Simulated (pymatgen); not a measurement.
# Sr₃V₂O₇: X-ray and neutron lines compared

Sr₃V₂O₇, tetragonal, space group I4/mmm (No. 139), a = 3.839 Å and c = 20.262 Å. The two patterns below are simulations from the same structure, for Cu Kα₁ radiation (1.5406 Å) and neutrons of 1.494 Å (without magnetic scattering). The axis d doesn’t depend on the wavelength, so lines of the same planes stand at the same place.

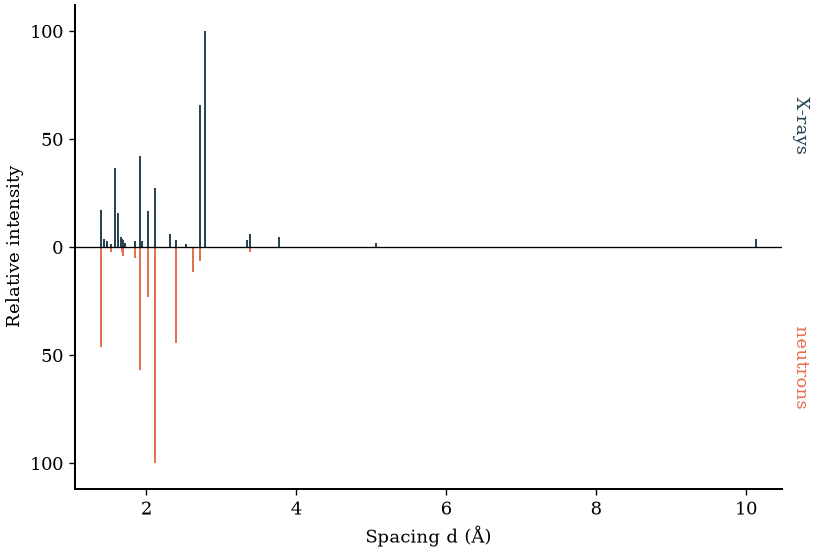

In the range that both cover, (105) (d = 2.787 Å) is the strongest line with X-rays and (116) (d = 2.116 Å) with neutrons. (116) goes from 28 % with X-rays to 100 % with neutrons. (110) goes from 66 % with X-rays to 6 % with neutrons. X-rays scatter from electrons, so Sr with 38 of them outweighs O with 8, and the atoms' scattering falls off towards small d. Neutrons scatter from nuclei, without such a fall-off, and with scattering lengths that have nothing to do with the number of electrons: 7.0 fm for Sr, −0.4 fm for V and 5.8 fm for O. The negative sign of V means a phase opposite to that of the other nuclei. The X-ray pattern was computed with the atoms at rest, the neutron pattern with B factors of 0.2 to 0.4 Å². Both patterns are scaled to their strongest line in the range shown; lines under about 2 % are missing.

Run times and hardware (pymatgen, Sr3V2O7), all on 1 thread of Arm Neoverse V2, shared host:

| run | wall time |
| --- | --- |
| X-ray powder pattern | 1.2 s |
| neutron powder pattern | 1.2 s |
